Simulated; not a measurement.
# From J_ij to an ordering temperature, by hand: CrSBr

The couplings of CrSBr come from one DFT run. What ordering temperature do they give in mean field, and can the program's values be reproduced by hand?

Program: an electronic-structure code. Level of theory: PBEsol with U = 3.5 eV on Cr d; plane-wave spin-polarised DFT, collinear, default PAW files, exchange couplings from one run's states. Results are calculated unless marked as measured.

In doubt: couplings from runs with rigid moments are approximate, which bears on exchange couplings and what follows from them.

### 1. The structure

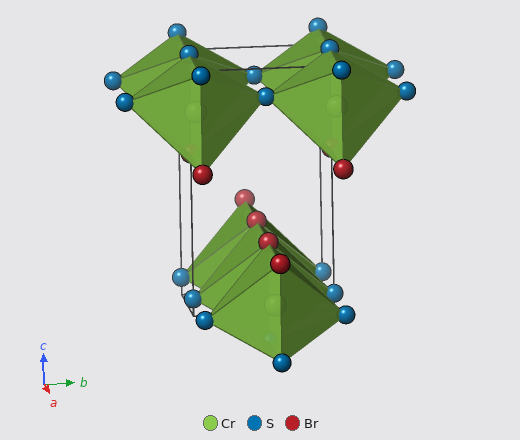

The starting structure, seen slightly off an axis (chromium green, sulfur blue, bromine red). 2×1×1 cells are drawn. Some periodic images of atoms are drawn too.

### 2. What the run gave

Input file input.yaml:

```yaml
crystal:
  lattice:
    - [3.54045614, 0.0, 0.0]
    - [0.0, 4.75547185, 0.0]
    - [0.0, 0.0, 8.39404235]
  atoms:
    - { symbol: Cr, position: [0.5, 0.0, 0.8787434], spin: 2.9 }
    - { symbol: Cr, position: [0.0, 0.5, 0.1212566], spin: 2.9 }
    - { symbol: S, position: [0.5, 0.5, 0.92950143] }
    - { symbol: S, position: [0.0, 0.0, 0.07049857] }
    - { symbol: Br, position: [0.0, 0.0, 0.66595786] }
    - { symbol: Br, position: [0.5, 0.5, 0.33404214] }
magnetization:
  spin_polarized: true
kpoints:
  mp_grid: { grid: [10, 8, 4] }
  band_path:
    path:
      - [0.0, 0.0, 0.0]
      - [0.5, 0.0, 0.0]
      - [0.5, 0.5, 0.0]
      - [0.0, 0.5, 0.0]
      - [0.0, 0.0, 0.0]
      - [0.0, 0.0, 0.5]
      - [0.5, 0.0, 0.5]
    npoints: 11
hamiltonian:
  xc: pbesol
  hubbard:
    sites: [{ species: Cr, l: d, u_eff: 3.5, starting_ns: occupation_matrices }]
    projectors: ortho-atomic
scf:
  occupations: { method: fermi_dirac, width: 0.05 }
  lower_state_search: "off"
output:
  write_bands: true
  eigenstates:
    nscf_kmesh: { grid: [10, 8, 4] }
    top_band: c54
    exchange_couplings: { magnetic: [{ species: Cr }] }
checkpoint:
  read: ground.run
```

Started as:

```console
$ dft run input.yaml --threads 4 --pin off --max-ram 8192MiB --backend cpu --events-out ev --progress --plain --runs-dir out
```

Numbers of over 12 decimals in the logs are rounded to 6 here.

The program printed:

```text
[...]
k-point 0 ↑: bands = [... 23 lower, 2.8878, 3.3731, 3.7121, 4.3302, 4.5874, 4.8505, 5.0683, 5.7020, ... 6 higher]
  k-point 1 ↑: bands = [... 23 lower, 3.0365, 3.4167, 3.6210, 4.1532, 4.6983, 4.7990, 5.0245, 5.5958, ... 6 higher]
  k-point 2 ↑: bands = [... 23 lower, 3.2051, 3.4620, 3.5369, 3.9218, 4.7460, 4.8639, 4.9161, 5.5452, ... 6 higher]
  k-point 89 ↓: bands = [... 23 lower, 3.8033, 8.4019, 8.4019, 8.8078, 8.8078, 9.0700, 9.0700, 9.5758, ... 6 higher]
Occupation matrices written to <dir>
[key lines of the parts left out:]
SCF converged after 12 iterations
Magnetization: 6.0000 μB (30.0000 up, 24.0000 down)
Free energy (F): -13941.358413 eV
Fermi energy:    5.279247 eV
```

The job ended after 9.1 min (4 threads of Arm Neoverse V2, shared host; peak memory 2.4 GiB; 36 min of CPU time).

This run about the ferromagnetic state, at constrained moments, gave the couplings below. The convention is E = −Σ J_ij e_i·e_j over ordered pairs of unit vectors, so every pair counts twice and J > 0 favours parallel moments. The Cr atoms that carry the moments see the same couplings, so one of them stands for all; s is +1 for neighbours whose moment is parallel in this state and −1 for opposed ones.

```
distance (Å)  neighbours z   s  J (meV)
        3.54             2  +1     8.56
        3.60             4  +1     7.75
        4.76             2  +1     2.87
```

Shells beyond 4.76 Å are left out: from this cut on the running sum stays, over the next shells, within 2.5 % of the sum out to 11.9 Å, so closeness to the program's value is partly built in; the exercise shows the formula.

### 3. The molecular field

In mean field each spin sees h = 2 J₀ m along its own direction, with J₀ = Σ z s J (the 2 comes from counting each pair twice). For classical unit spins m = coth x − 1/x with x = h/k_BT, which is x/3 for small x, so order sets in at k_BT = 2 J₀/3.

| distance (Å) | z × s × J | term (meV) | running J₀ (meV) | 2 J₀/3k_B (K) |
| --- | --- | --- | --- | --- |
| 3.54 | 2 × (+1) × (8.56) | 17.1 | 17.1 | 132 |
| 3.60 | 4 × (+1) × (7.75) | 31 | 48.1 | 372 |
| 4.76 | 2 × (+1) × (2.87) | 5.74 | 53.9 | 417 |

With k_B = 0.08617 meV/K: T = 2 × 53.86 / (3 × 0.08617) = 417 K. The program, summing all shells, gives 419 K.

### 4. Energies of other orders

The energy of a collinear order is −Σ z s J a spin, with the signs s of that order. Summed by program over every pair out to 11.9 Å, against the free energies of self-consistent runs at a smearing of 0.05 eV (meV a magnetic atom, above «ferro ++»; q in fractions of the reciprocal vectors of the smallest cell):

| typed order | from the couplings | self-consistent | largest moment (μB) |
| --- | --- | --- | --- |
| antiferro q=(0,1/2,0) +−+− | 43.6 | 42.4 | 2.94 |
| antiferro q=(1/2,0,0) +−+− | 66.5 | 64.4 | 2.89 |
| antiferro +− | 66.8 | 65.7 | 2.90 |
| antiferro q=(1/2,1/2,0) +−+− | 79.4 | 74.1 | 2.90 |

### 5. Summary of results

| Quantity | Value |
| --- | --- |
| J₀ from the table | 53.9 meV |
| mean-field temperature by hand | 417 K |
| mean-field temperature of the program | 419 K |

In words: The table gives J₀ = 53.9 meV and a mean-field temperature of 417 K, 0.45 % from the program's value. Summed by distance, the neighbours at 3.60 Å support the order most, with 31 meV. The couplings miss the energies of the other orders by up to 7 %; leaving out the last 1 Å of pairs moves the sums by up to 0.0144 meV. Couplings as large as those listed do not join the spins in all three directions, so the real order hangs on weaker ones, and an isotropic model of layers or chains alone would not order above 0 K. Fluctuations lower the estimate: 180 K by Tyablikov, against 419 K in mean field. The measured 132 K (Neel temperature from muon spin relaxation; “Dynamic Magnetic Crossover at the Origin of the Hidden-Order in van der Waals Antiferromagnet CrSBr” (2022, arxiv:2203.11785)) is not set against the computed temperatures: the state computed is of another kind than the measured one, or its couplings lead away from it.

What this leaves open: In sibling runs with other settings (the kind of rotation; 1 of 1 at rigid moments) this order has 327 K in mean field. This exercise is set only for crystals whose listed pairs give the program's mean-field value within 4 %, so that agreement is no test of the method. Temperatures are for classical spins of fixed length. The cell is a computed entry of a database, at its computed volume; whether it is the phase that this substance takes at low temperature was not checked, so the results belong to this structure alone. Left out of this account: 4 Monte Carlo runs that failed a check (kept pairs that miss the full mean field or do not join the spins in all directions, a cold end out of equilibrium, or a doubtful anisotropy). The program's own search for lower states was off in the run that this rests on.

[Logs and program files are shortened in this print: banners, set-up blocks, solver, clock and traceback lines can be left out without a mark of their own.]

[Logs are printed without paths, hosts, clocks, repeated set-up lines and the standing remarks that a program may print on its own settings, such as how far it seeks lower states.]

[Hosts, paths, dates, database ids (printed as entryN), source tags and the programs' standing remarks are cut or masked in the printed files.]

[Where a cell is said to come from a database of computed structures, the database is the Materials Project.]
